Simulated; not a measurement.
# Eu₂O₃ seen along its three axes

Eu₂O₃ in the trigonal space group P3̄m1; a = 3.731 Å and c = 5.808 Å. The picture shows the structure after relaxing cell and atoms with PBEsol.

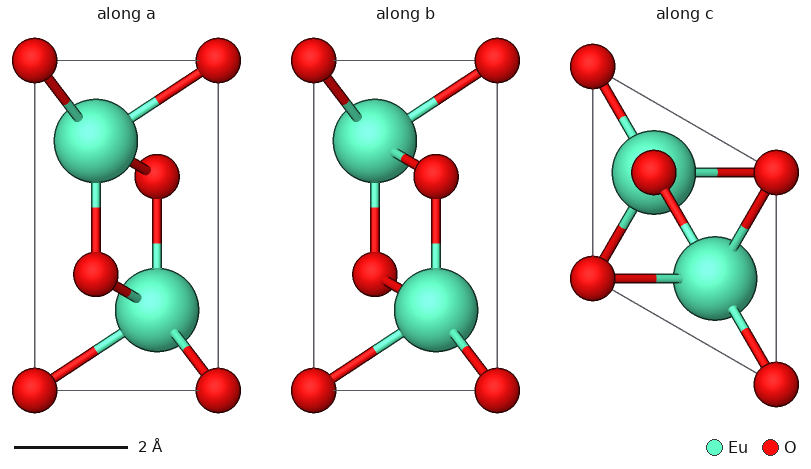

Down c the outline of the cell is a rhombus with angles of 60° and 120°, 3.73 Å on a side. The other two views show the cell's height c = 5.81 Å.

Atoms that lie behind one another merge in such a view: the 12 balls drawn show at 8 places down a, 8 places down b and 6 places down c.

The run (cell relaxation, PBEsol, spin-polarised, Eu2O3, 5 atoms, k-mesh 12×12×7, cutoff 420 eV) took 5.4 min on 1 thread of Arm Neoverse V1, shared host.
